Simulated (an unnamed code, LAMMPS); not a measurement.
# Molecular dynamics of glassy 57SiO2-36ZnO-7P2O5 (mol %) (128 atoms)

Wanted: a short trajectory of glassy 57SiO2-36ZnO-7P2O5 (mol %) (128 atoms) with its pair distributions.

Method: Kohn-Sham DFT, LDA, PAW (set soft_2), plane waves, in the unnamed code.

## Step 1: Starting point

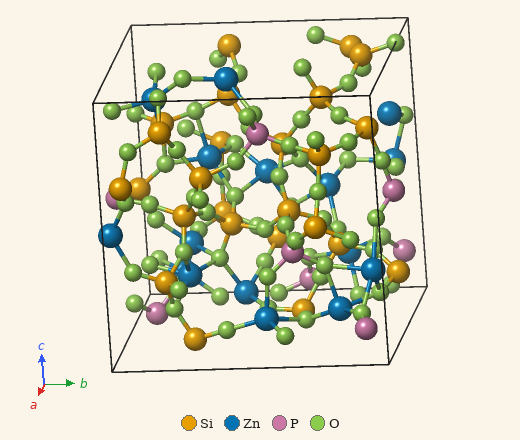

The cell as given, slightly off an axis (silicon orange, zinc blue, phosphorus pink, oxygen green). Some periodic images of atoms are drawn too.

The cell holds 128 atoms: 25 Si, 16 Zn, 6 P and 81 O. Its edges and angles: a = 12.158 Å, b = 12.158 Å, c = 12.158 Å, α = 90.0°, β = 90.0°, γ = 90.0°. 128 atoms (25 Si, 16 Zn, 6 P, 81 O) placed at random at 2.93 g/cm³, melted at 4000 K for 10 ps at fixed volume with the Morse and Coulomb pair potential with partial charges (Pedone, Malavasi, Menziani, Cormack and Segre, J. Phys. Chem. B 110, 11780 (2006)). Quenched from 4000 K to 300 K at 25 K/ps and fixed volume, held 10 ps at zero pressure.

Before any run, some limits are plain. The quench rate of 25 K/ps is many orders above laboratory rates, so the cell is likely richer in defects and strain than a real sample. The starting topology of bonds comes from the classical model. Sampling is at Γ alone, for a cell whose shortest periodic width is 12 Å.

## Step 2: The classical run that made the cell

A classical potential supplies the starting structure, since it reaches far longer times than DFT.

This step: classical MD, Morse and Coulomb pair potential with partial charges (Pedone, Malavasi, Menziani, Cormack and Segre, J. Phys. Chem. B 110, 11780 (2006)) (LAMMPS 22 Jul 2025 - Update 4).

in.lmp

```
# melt-quench of Si25Zn16P6O81
units metal
atom_style charge
boundary p p p
region box block 0 12.2356 0 12.2356 0 12.2356
create_box 4 box
mass 1 28.0850   # Si
mass 2 65.3800   # Zn
mass 3 30.9738   # P
mass 4 15.9990   # O
create_atoms 1 random 25 755354 NULL overlap 1.5 maxtry 2000
create_atoms 2 random 16 755361 NULL overlap 1.5 maxtry 2000
create_atoms 3 random 6 755368 NULL overlap 1.5 maxtry 2000
create_atoms 4 random 81 755375 NULL overlap 1.5 maxtry 2000
pair_style hybrid/overlay pedone 5.5 coul/long 8.0
pair_coeff * * coul/long
pair_coeff 1 4 pedone 0.340554 2.006700 2.100000 1   # Si-O
pair_coeff 2 4 pedone 0.001221 3.150679 2.851850 1   # Zn-O
pair_coeff 3 4 pedone 0.831326 2.585833 1.800790 1   # P-O
pair_coeff 4 4 pedone 0.042395 1.379316 3.618701 22   # O-O
set type 1 charge 2.4
set type 2 charge 1.2
set type 3 charge 3
set type 4 charge -1.2
kspace_style pppm 1.0e-4
neigh_modify delay 0 every 1 check yes
thermo_style custom step time temp pe press density
thermo_modify norm yes
timestep 0.002
thermo 100
min_style cg
minimize 1e-4 1e-4 200 2000
reset_timestep 0
velocity all create 4000 755355 mom yes dist gaussian
# [... 11 lines left out ...]
fix md all nvt temp 4000 300 0.2
run 74000 post no
unfix md
thermo 1666
fix md all npt temp 300 300 0.2 iso 0 0 2
run 5000 post no
unfix md
write_dump all custom glass.dump id type xs ys zs modify sort id
```

On the command line:

```sh
lmp -in in.lmp -log none -nocite
```

What it wrote:

```text
LAMMPS (22 Jul 2025 - Update 4)
Created orthogonal box = (0 0 0) to (12.2356 12.2356 12.2356)
Created 25 atoms
Created 16 atoms
Created 6 atoms
Created 81 atoms
PPPM initialization ...
  G vector (1/distance) = 0.3921083
  grid = 15 15 15
  estimated relative force accuracy = 3.7090986e-05
   Step          Time           Temp          PotEng         Press         Density
         0   0              0             -3.7871387      542496.03      2.9280016
        89   0.178          0             -15.963022     -22314.742      2.9280016
89 steps with 128 atoms
Minimization stats:
  Stopping criterion = energy tolerance
[... 17 lines left out ...]
[... 1 line left out ...]
5000 steps with 128 atoms
   Step          Time           Temp          PotEng         Press         Density
[... 12 lines left out ...]
74000 steps with 128 atoms
   Step          Time           Temp          PotEng         Press         Density
[... 1 line left out ...]
     81634   163.268        302.54288     -16.161574     -7534.7549      2.9703552
     83300   166.6          323.89319     -16.160195      0.50656463     2.9860278
     84966   169.932        261.79383     -16.159296     -5140.1796      2.9706557
     85000   170            315.97162     -16.164537      719.09222      2.9842061
5000 steps with 128 atoms
```

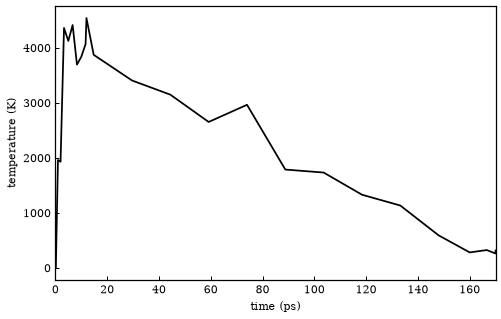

Temperature against time.

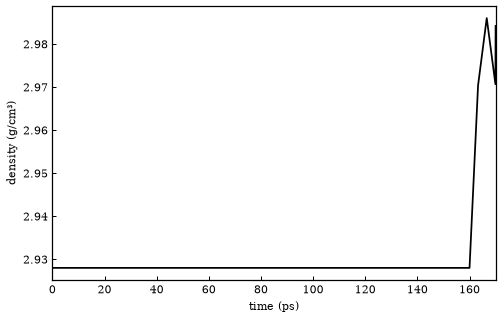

Density, plotted against time.

## Step 3: Dynamics started at 400 K

Without a thermostat the total energy must stay constant, which tests forces and time step. The time step is 1.0 fs.

input.yaml

```yaml
crystal:
  lattice:
    - [12.1583, 0.0, 0.0]
    - [0.0, 12.1583, 0.0]
    - [0.0, 0.0, 12.1583]
  atoms:
    - { symbol: Si, position: [0.05321, 0.30556, 0.57047] }
    - { symbol: Si, position: [0.8131, 0.34019, 0.6571] }
    - { symbol: Si, position: [0.32725, 0.38502, 0.82801] }
    - { symbol: Si, position: [0.55172, 0.60796, 0.45252] }
    - { symbol: Si, position: [0.8147, 0.18978, 0.27447] }
    - { symbol: Si, position: [0.98756, 0.07517, 0.67566] }
    - { symbol: Si, position: [0.1777, 0.50652, 0.25222] }
    - { symbol: Si, position: [0.53021, 0.98367, 0.20962] }
    - { symbol: Si, position: [0.65577, 0.92721, 0.78278] }
    - { symbol: Si, position: [0.47763, 0.74134, 0.84975] }
    - { symbol: Si, position: [0.9594, 0.76321, 0.50462] }
    - { symbol: Si, position: [0.90254, 0.21665, 0.85572] }
    - { symbol: Si, position: [0.45227, 0.38387, 0.38247] }
    - { symbol: Si, position: [0.2783, 0.86454, 0.94619] }
    - { symbol: Si, position: [0.09755, 0.36425, 0.94277] }
    - { symbol: Si, position: [0.04934, 0.29693, 0.31052] }
    - { symbol: Si, position: [0.40913, 0.5797, 0.66066] }
    - { symbol: Si, position: [0.75196, 0.26987, 0.04373] }
    - { symbol: Si, position: [0.05401, 0.79692, 0.91392] }
    - { symbol: Si, position: [0.54729, 0.63458, 0.08143] }
    - { symbol: Si, position: [0.38753, 0.14867, 0.74359] }
    - { symbol: Si, position: [0.44337, 0.766, 0.29399] }
    - { symbol: Si, position: [0.35312, 0.04239, 0.49306] }
    - { symbol: Si, position: [0.85641, 0.77997, 0.74572] }
    - { symbol: Si, position: [0.65471, 0.24536, 0.47352] }
    - { symbol: Zn, position: [0.09922, 0.92753, 0.49979] }
    - { symbol: Zn, position: [0.79726, 0.53877, 0.1249] }
    - { symbol: Zn, position: [0.57564, 0.41917, 0.95486] }
    - { symbol: Zn, position: [0.76656, 0.93053, 0.28631] }
    - { symbol: Zn, position: [0.84445, 0.00483, 0.46275] }
    - { symbol: Zn, position: [0.74443, 0.79878, 0.13969] }
    - { symbol: Zn, position: [0.23283, 0.70563, 0.45343] }
    [... 90 atom lines left out ...]
    - { symbol: O, position: [0.1445, 0.27459, 0.02626] }
    - { symbol: O, position: [0.9362, 0.62352, 0.09861] }
    - { symbol: O, position: [0.30914, 0.62517, 0.57678] }
    - { symbol: O, position: [0.3398, 0.09325, 0.37467] }
    - { symbol: O, position: [0.36109, 0.14558, 0.58606] }
    - { symbol: O, position: [0.27835, 0.46591, 0.18859] }
kpoints:
  mp_grid: { grid: [1, 1, 1] }
hamiltonian:
  xc: lda
scf:
  occupations: { method: fixed }
output:
  forces: true
md:
  timestep: 1.0
  n_steps: 95
  ensemble: nve
  temperature: 400
  initial_velocities: maxwell_boltzmann
  seed: 5353
```

On the command line:

```sh
dft run input.yaml --threads 4 --pin off --max-ram 8192MiB --backend cpu --events-out ev --progress --plain --runs-dir out
```

What it wrote:

```text
Warning: md: disabling space-group detection — thermal motion breaks the input geometry's symmetry, so no spatial operation reduces the k-mesh or symmetrises the density; time reversal is kept, so that k and −k are solved as one point where they differ and the mesh holds both, and exact exchange and, on two spinor components, a DFT+U term hold to it where the run has them: [...]
Engine: dft, aarch64-unknown-linux-gnu
Pseudopotentials: kind: paw
Pseudopotential: Si, paw, valence charge 4, recommended cutoff 420 eV (normal), Si.paw
Pseudopotential: Zn, paw, valence charge 12, recommended cutoff 420 eV (normal), Zn.paw
Pseudopotential: P, paw, valence charge 5, recommended cutoff 420 eV (normal), P.paw
Pseudopotential: O, paw, valence charge 6, recommended cutoff 420 eV (normal), O.paw
[... 3 lines on functional and potentials left out ...]
Crystal: 128 atoms, lattice volume = 1797.292 Å³
Basis set: ecut = 420 eV, 35033 PW (Γ)
Bands: 532, of which v1, the nominal top of the filled ones, is band 404 counted from 1 (403 counted from 0)
Symmetry: 1 space group operations
k-points: 1
[... 13 lines on functional and potentials left out ...]
Initial density: superposition of atomic densities (neutral atoms: chi_scale 0, normalization atom), corrected by the library's trained network
Initial wavefunctions: pseudopotential atomic-orbital guess
Functional: x = slater, c = lda
SCF iter   1: F=—  HF=-116570.235344 eV  |F-HF|=—  |Δ(HF+E_count)|=         —  Δρ=1.43e-2  dr2=3.49e0  ethr=1.77e-3  ⟨swp⟩=5.0  Hψ=1845  notcnv=0  defer=126
preconditioner: auto → Resta (q_TF=auto, 2.388 Å⁻¹)  ε∞=3.8  [insulator: Δε(μ)=1.495 eV  Ē_g=14.997 eV  n_scr=436 (ndim 8)  ℏωp=24.9 eV  f_vac=0.201  ε∞_Penn≈3.8]
SCF iter   2: F=—  HF=-116569.283781 eV  |F-HF|=—  |Δ(HF+E_count)|=   9.52e-1  Δρ=4.11e-3  dr2=2.03e-1  ethr=4.32e-4  ⟨swp⟩=3.0  Hψ=881  notcnv=0  defer=126
SCF iter   3: F=—  HF=-116569.231063 eV  |F-HF|=—  |Δ(HF+E_count)|=   5.27e-2  Δρ=1.83e-3  dr2=8.21e-2  ethr=2.51e-5  ⟨swp⟩=3.0  Hψ=803  notcnv=0  defer=125
automatic band count: iteration 3 solves 531 bands in place of 532: the levels show a gap, and the empty bands left out lie too high to hold charge; the band table lists the bands solved (type scf.n_extra_bands for more)
SCF iter   4: F=—  HF=-116569.208769 eV  |F-HF|=—  |Δ(HF+E_count)|=   2.23e-2  Δρ=9.48e-4  dr2=1.74e-2  ethr=1.02e-5  ⟨swp⟩=3.0  Hψ=752  notcnv=0  defer=125
SCF iter   5: F=—  HF=-116569.204807 eV  |F-HF|=—  |Δ(HF+E_count)|=   3.96e-3  Δρ=2.78e-4  dr2=2.47e-3  ethr=2.15e-6  ⟨swp⟩=3.0  Hψ=891  notcnv=0  defer=125
SCF iter   6: F=—  HF=-116569.204884 eV  |F-HF|=—  |Δ(HF+E_count)|=   7.73e-5  Δρ=2.48e-4  dr2=8.86e-4  ethr=3.06e-7  ⟨swp⟩=3.0  Hψ=830  notcnv=0  defer=125
SCF iter   7: F=—  HF=-116569.204688 eV  |F-HF|=—  |Δ(HF+E_count)|=   1.96e-4  Δρ=5.49e-5  dr2=5.21e-5  ethr=1.10e-7  ⟨swp⟩=3.0  Hψ=848  notcnv=0  defer=125
SCF iter   8: F=—  HF=-116569.208828 eV  |F-HF|=—  |Δ(HF+E_count)|=   4.14e-3  Δρ=3.08e-5  dr2=1.61e-5  ethr=6.45e-9  ⟨swp⟩=3.0  Hψ=838  notcnv=0  defer=125
SCF iter   9: F=—  HF=-116569.208832 eV  |F-HF|=—  |Δ(HF+E_count)|=   4.14e-6  Δρ=1.36e-5  dr2=3.10e-6  ethr=1.99e-9  ⟨swp⟩=3.0  Hψ=790  notcnv=0  defer=125
SCF iter  10: F=—  HF=-116569.208834 eV  |F-HF|=—  |Δ(HF+E_count)|=   1.76e-6  Δρ=4.52e-6  dr2=5.05e-7  ethr=3.83e-10  ⟨swp⟩=3.0  Hψ=760  notcnv=0  defer=125
SCF iter  11: F=—  HF=-116569.208835 eV  |F-HF|=—  |Δ(HF+E_count)|=   5.80e-7  Δρ=4.26e-6  dr2=2.77e-7  ethr=1.24e-11  ⟨swp⟩=6.0  Hψ=1902  notcnv=0
SCF iter  12: F=-116569.208835 eV  HF=-116569.208835 eV  |F-HF|=3.17e-8  |Δ(HF+E_count)|=   1.39e-8  Δρ=1.20e-6  dr2=2.97e-8  ethr=1.24e-11  ⟨swp⟩=3.0  Hψ=1771  notcnv=0
SCF 1 converged in 12 iterations: F = -116569.208835 eV  dr2 = 2.97e-8
  greatest PAW one-centre occupation: 0.993 electrons in one spin orbital (limit 2), on the Zn atom at site 28 (counted from 0), in its partial waves of l = 2
md step     0: t =     0.00 fs  T =   400.0 K  F+E_penalty+E_count = -116569.20883488 eV  E_kin = 6.566408 eV  conserved = -116562.64242694 eV  (12 SCF iters)
[... from here on, the SCF cycles and remarks between the steps are left out ...]
md step     1: t =     1.00 fs  T =   406.4 K  F+E_penalty+E_count = -116569.31471392 eV  E_kin = 6.671630 eV  conserved = -116562.64308413 eV  (9 SCF iters)
md step     2: t =     2.00 fs  T =   421.8 K  F+E_penalty+E_count = -116569.56999641 eV  E_kin = 6.924970 eV  conserved = -116562.64502646 eV  (9 SCF iters)
md step     3: t =     3.00 fs  T =   444.4 K  F+E_penalty+E_count = -116569.94313947 eV  E_kin = 7.295135 eV  conserved = -116562.64800398 eV  (9 SCF iters)
md step     4: t =     4.00 fs  T =   471.2 K  F+E_penalty+E_count = -116570.38602542 eV  E_kin = 7.734527 eV  conserved = -116562.65149886 eV  (9 SCF iters)
md step     5: t =     5.00 fs  T =   498.7 K  F+E_penalty+E_count = -116570.84206205 eV  E_kin = 8.187215 eV  conserved = -116562.65484755 eV  (4 SCF iters)
md step     6: t =     6.00 fs  T =   523.8 K  F+E_penalty+E_count = -116571.25650972 eV  E_kin = 8.599071 eV  conserved = -116562.65743867 eV  (4 SCF iters)
md step     7: t =     7.00 fs  T =   543.8 K  F+E_penalty+E_count = -116571.58592124 eV  E_kin = 8.927013 eV  conserved = -116562.65890822 eV  (4 SCF iters)
md step     8: t =     8.00 fs  T =   557.1 K  F+E_penalty+E_count = -116571.80390720 eV  E_kin = 9.144692 eV  conserved = -116562.65921511 eV  (4 SCF iters)
md step     9: t =     9.00 fs  T =   563.1 K  F+E_penalty+E_count = -116571.90221044 eV  E_kin = 9.243656 eV  conserved = -116562.65855435 eV  (4 SCF iters)
md step    10: t =    10.00 fs  T =   562.3 K  F+E_penalty+E_count = -116571.88792780 eV  E_kin = 9.230682 eV  conserved = -116562.65724581 eV  (9 SCF iters)
md step    11: t =    11.00 fs  T =   555.7 K  F+E_penalty+E_count = -116571.77875051 eV  E_kin = 9.123135 eV  conserved = -116562.65561579 eV  (4 SCF iters)
md step    12: t =    12.00 fs  T =   544.8 K  F+E_penalty+E_count = -116571.59803399 eV  E_kin = 8.944120 eV  conserved = -116562.65391380 eV  (4 SCF iters)
md step    13: t =    13.00 fs  T =   531.1 K  F+E_penalty+E_count = -116571.37079452 eV  E_kin = 8.718488 eV  conserved = -116562.65230604 eV  (4 SCF iters)
md step    14: t =    14.00 fs  T =   516.0 K  F+E_penalty+E_count = -116571.12094921 eV  E_kin = 8.470058 eV  conserved = -116562.65089095 eV  (4 SCF iters)
md step    15: t =    15.00 fs  T =   500.7 K  F+E_penalty+E_count = -116570.86960132 eV  E_kin = 8.219877 eV  conserved = -116562.64972416 eV  (4 SCF iters)
md step    16: t =    16.00 fs  T =   486.4 K  F+E_penalty+E_count = -116570.63404945 eV  E_kin = 7.985216 eV  conserved = -116562.64883342 eV  (3 SCF iters)
md step    17: t =    17.00 fs  T =   473.9 K  F+E_penalty+E_count = -116570.42732138 eV  E_kin = 7.779109 eV  conserved = -116562.64821224 eV  (4 SCF iters)
md step    18: t =    18.00 fs  T =   463.6 K  F+E_penalty+E_count = -116570.25818937 eV  E_kin = 7.610359 eV  conserved = -116562.64783081 eV  (4 SCF iters)
md step    19: t =    19.00 fs  T =   455.9 K  F+E_penalty+E_count = -116570.13160421 eV  E_kin = 7.483953 eV  conserved = -116562.64765076 eV  (5 SCF iters)
md step    20: t =    20.00 fs  T =   450.9 K  F+E_penalty+E_count = -116570.04931528 eV  E_kin = 7.401670 eV  conserved = -116562.64764496 eV  (9 SCF iters)
md step    21: t =    21.00 fs  T =   448.5 K  F+E_penalty+E_count = -116570.01029305 eV  E_kin = 7.362468 eV  conserved = -116562.64782547 eV  (4 SCF iters)
md step    22: t =    22.00 fs  T =   448.5 K  F+E_penalty+E_count = -116570.01066220 eV  E_kin = 7.362429 eV  conserved = -116562.64823316 eV  (4 SCF iters)
md step    23: t =    23.00 fs  T =   450.4 K  F+E_penalty+E_count = -116570.04318499 eV  E_kin = 7.394272 eV  conserved = -116562.64891304 eV  (4 SCF iters)
[...]
md step    88: t =    88.00 fs  T =   547.3 K  F+E_penalty+E_count = -116571.63738399 eV  E_kin = 8.984659 eV  conserved = -116562.65272530 eV  (4 SCF iters)
md step    89: t =    89.00 fs  T =   547.6 K  F+E_penalty+E_count = -116571.64197958 eV  E_kin = 8.989735 eV  conserved = -116562.65224461 eV  (4 SCF iters)
md step    90: t =    90.00 fs  T =   547.1 K  F+E_penalty+E_count = -116571.63224461 eV  E_kin = 8.980591 eV  conserved = -116562.65165324 eV  (9 SCF iters)
md step    91: t =    91.00 fs  T =   546.2 K  F+E_penalty+E_count = -116571.61800023 eV  E_kin = 8.966860 eV  conserved = -116562.65114001 eV  (4 SCF iters)
md step    92: t =    92.00 fs  T =   545.6 K  F+E_penalty+E_count = -116571.60797201 eV  E_kin = 8.957129 eV  conserved = -116562.65084329 eV  (4 SCF iters)
md step    93: t =    93.00 fs  T =   545.6 K  F+E_penalty+E_count = -116571.60758759 eV  E_kin = 8.956775 eV  conserved = -116562.65081242 eV  (4 SCF iters)
md step    94: t =    94.00 fs  T =   546.2 K  F+E_penalty+E_count = -116571.61810047 eV  E_kin = 8.967075 eV  conserved = -116562.65102547 eV  (4 SCF iters)
md step    95: t =    95.00 fs  T =   547.3 K  F+E_penalty+E_count = -116571.63673785 eV  E_kin = 8.985279 eV  conserved = -116562.65145914 eV  (9 SCF iters)
SCF converged after 9 iterations
Free energy (F): -116571.636738 eV
Harris-Foulkes:  -116571.636738 eV  (|F-HF|=1.29e-8)
Internal energy: -116571.636738 eV  (E = F + TS)
E sigma→0 (E₀):  -116571.636738 eV
Fermi energy:    2.813206 eV
--- Per-component energies (eV) ---
  E_band       = -3384.472720
  E_kinetic    = 17974.301898
  E_local      = -83891.206917  (includes V_loc(G=0)·N_el)
  E_nonlocal   = 14828.520554
  E_hartree    = 33659.556998
  E_xc         = -9772.270951
  E_vxc        = -9949.672758  (∫ρ·V_xc dr)
  E_paw        = -55549.153962  (= ΣΔE_a)
  E_vpaw       = -9665.742553  (= ΣTr[D̂ρ^β])
  E_aug_tail   = 0.202982  (compensation charges beyond the density's cutoff)
  E_ewald      = -33857.164617
  E_core_change = 35.577279  (= ΣΔE_core)
  E_smearing   = -0.000000  (= −TS)
  E_closure    = 0.000000  (closes the sum)
  Σ components = -116571.636738   (vs F -116571.636738, Δ=0.00e0)
--- Forces (eV/Å), atoms counted from 1 ---
  atom   1  Si     1.06459776    -0.20055234    -0.21247838
  atom   2  Si    -1.47637862    -1.66806138    -0.40651194
  atom   3  Si     0.29284403     0.00867907    -1.36098720
  atom   4  Si    -0.83722564     1.16455505    -1.59733699
  atom   5  Si     0.08741224     2.01499154    -0.02370769
  atom   6  Si     0.40650134    -4.30358068    -0.96300444
  atom   7  Si    -2.52290137     0.79618387     1.50387641
  atom   8  Si    -0.63237058     2.41332417    -0.75352272
  atom   9  Si     0.19307460    -5.57957250    -4.41980420
  atom  10  Si     2.01847738     0.64820031    -0.64966807
  atom  11  Si     2.60335706     0.00847043     2.95596667
  atom  12  Si     1.16445509    -0.30772974     0.97753822
  atom  13  Si     0.12053276     0.03540230     0.68516953
  atom  14  Si    -0.27938192     0.22897529     0.17685405
[...]
atom 127  O     -0.00540608    -1.63170480    -2.40772917
  atom 128  O      1.55504648    -0.94770937    -1.39024421
  max |Σ_I F_I| component: 1.13e-4 eV/Å
--- MD trajectory: 95 steps, t = 0.0 → 95.0 fs ---
  final state: T = 547.3 K   F+E_penalty+E_count = -116571.63673785 eV   E_kin = 8.985279 eV
  conserved energy: peak-to-peak 1.760e-2 eV (1.375e-4 eV/atom) over 95.0 fs
```

Wall time 25 min (4 threads of Arm Neoverse V2, shared host); peak memory 2.6 GiB.

The program notes that it switched symmetry off.

The trajectory, sampled:

| time (fs) | T (K) | potential (meV/atom) | conserved (meV/atom) |
| --- | --- | --- | --- |
| 0.0 | 400 | 0.0 | 0.00 |
| 6.0 | 524 | -16.0 | -0.12 |
| 13.0 | 531 | -16.9 | -0.08 |
| 19.0 | 456 | -7.2 | -0.04 |
| 25.0 | 457 | -7.4 | -0.07 |
| 32.0 | 437 | -4.8 | -0.04 |
| 38.0 | 520 | -15.4 | -0.07 |
| 44.0 | 601 | -25.8 | -0.12 |
| 51.0 | 523 | -15.8 | -0.04 |
| 57.0 | 536 | -17.5 | -0.09 |
| 63.0 | 509 | -14.0 | -0.05 |
| 70.0 | 541 | -18.1 | -0.09 |
| 76.0 | 538 | -17.7 | -0.08 |
| 82.0 | 523 | -15.8 | -0.05 |
| 89.0 | 548 | -19.0 | -0.08 |
| 95.0 | 547 | -19.0 | -0.07 |

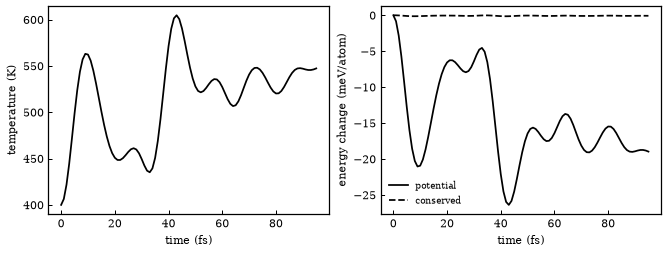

Temperature and energies against time.

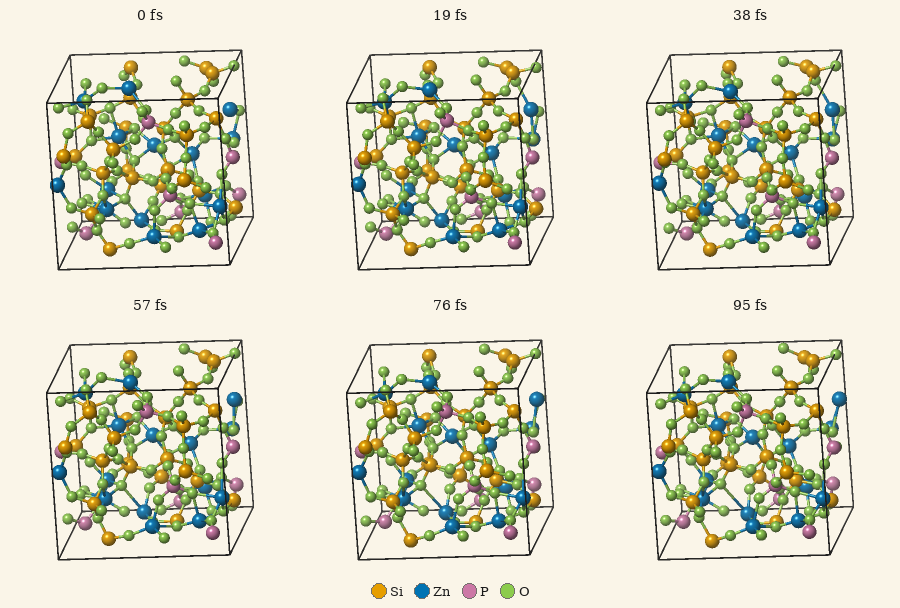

6 frames of the run.

Mean square displacement from the first frame to the last: Si 0.057 Å², Zn 0.12 Å², P 0.097 Å², O 0.12 Å².

Table of mean square displacement by time lag:

| time lag (fs) | O (Å²) | P (Å²) | Si (Å²) | Zn (Å²) |
| --- | --- | --- | --- | --- |
| 1.0 | 7.7e-5 | 4.5e-5 | 4.6e-5 | 2.2e-5 |
| 4.0 | 0.00122 | 7.1e-4 | 7.3e-4 | 3.5e-4 |
| 8.0 | 0.00460 | 0.00271 | 0.00278 | 0.00139 |
| 14.0 | 0.0122 | 0.00720 | 0.00730 | 0.00419 |
| 18.0 | 0.0177 | 0.0105 | 0.0105 | 0.00685 |
| 22.0 | 0.0232 | 0.0136 | 0.0133 | 0.0101 |
| 26.0 | 0.0285 | 0.0164 | 0.0156 | 0.0138 |
| 30.0 | 0.0339 | 0.0190 | 0.0174 | 0.0181 |
| 34.0 | 0.0395 | 0.0214 | 0.0191 | 0.0228 |
| 40.0 | 0.0486 | 0.0251 | 0.0216 | 0.0306 |
| 44.0 | 0.0547 | 0.0277 | 0.0235 | 0.0362 |
| 48.0 | 0.0605 | 0.0308 | 0.0256 | 0.0420 |

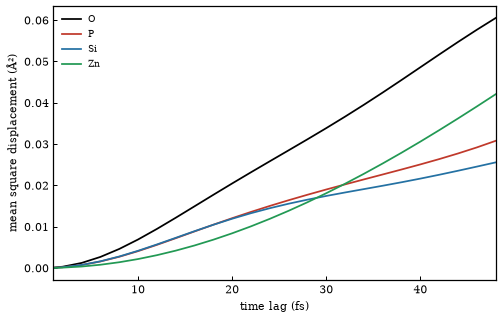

Mean square displacement against time lag.

Over the second half of 95 fs the temperature averages 533 K with swings of 12 K r.m.s. The conserved energy stays within 0.14 meV/atom, peak to peak. From first frame to last O has the largest mean square displacement, 0.12 Å² at the end; the farthest move is 0.74 Å. The mean temperature of 533 K lies well off the 400 K of the input: without a thermostat, the energy that the start releases heats the cell. The count of bonds goes from 189 in the first frame to 186 in the last, by one set of cutoffs: 3 pairs passed out of them and 0 came within. The run spans 0.10 ps, too short for its means to be equilibrium values.

[end of part 1 of 3]

[Logs are printed without paths, hosts, clocks, repeated set-up lines and the standing remarks that a program may print on its own settings, such as how far it seeks lower states.]

[Hosts, paths, dates, database ids (printed as entryN), source tags and the programs' standing remarks are cut or masked in the printed files.]
